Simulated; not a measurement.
# Relaxation around Ba on the V site in Ba₃V₂O₈

Ba on the V site in Ba₃V₂O₈, a crystal with space group R3̄m: neutral, in a supercell of 52 atoms whose total spin moment was set to 1 μB. The atoms were relaxed with PBEsol.

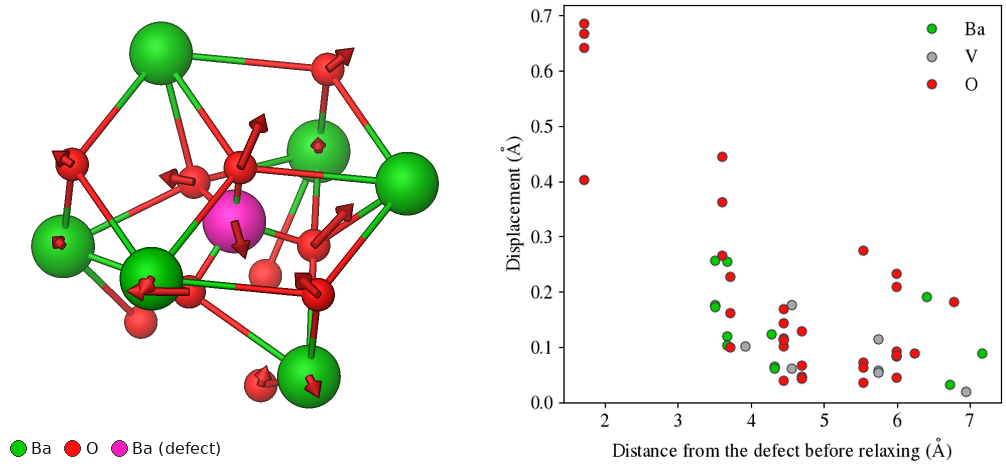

Left: the surroundings of the defect before relaxing, with arrows 2 times as long as the displacements. Right: how far each other atom moves.

The nearest neighbours of the Ba atom are four O. Their distance from it grows from 1.71 to 2.14 Å on average. They don't all do so alike: afterwards they lie between 2.03 and 2.26 Å away. Most of their motion is sideways. Ba itself leaves the site's centre by 0.40 Å. The largest displacement of another atom is 0.69 Å; beyond 3.9 Å, half the shortest distance between a defect and its periodic image, no atom moves by more than 0.28 Å.

The run (relaxation of atoms, PBEsol, spin-polarised, Ba13V7O32, 52 atoms, k-mesh 1×1×1, cutoff 420 eV) took 6.1 min on 4 threads of Arm Neoverse V2, shared host.
